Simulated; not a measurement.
# MnRh: spin-wave dispersion

MnRh in the tetragonal space group P4/mmm; a = 2.779 Å and c = 3.560 Å. Magnons computed with PBEsol, from exchange couplings between the atomic moments.

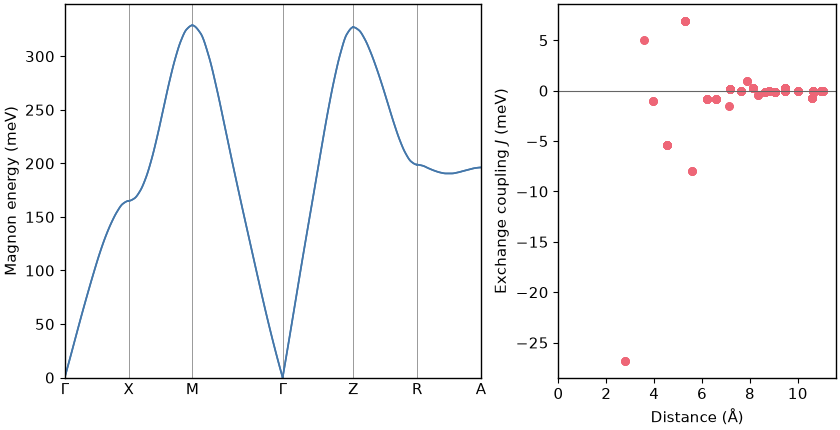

The order computed is antiferromagnetic, with moments of 3.15 μB on Mn. It is the lowest of the few orders that were tried for this material, which needn't be the order found in nature. Two branches, one for each magnetic atom of the cell and coinciding, reach up to 328.9 meV, at M. From Γ towards X the energy starts out roughly in proportion to the wavevector, as it should in an antiferromagnet. The right-hand panel shows the strongest couplings. The largest, −26.8 meV between Mn atoms 2.78 Å apart, favours antiparallel moments. Energies are minus the sum of J e·e′ over all pairs, each counted twice, with unit vectors e. The path runs in the Brillouin zone of the magnetic cell, which is smaller than that of the crystal. The calculation is adiabatic: no gap from magnetic anisotropy, and no damping, which in a metal can wash out the upper branches.

Measured cost: 7.2 min on 4 threads of Intel Xeon Platinum 8488C (Sapphire Rapids), shared host (SCF, exchange couplings and bands, from a saved state, PBEsol, spin-polarised, MnRh, 4 atoms, k-mesh 7×14×12, cutoff 420 eV). The earlier runs whose files it reads are not counted.
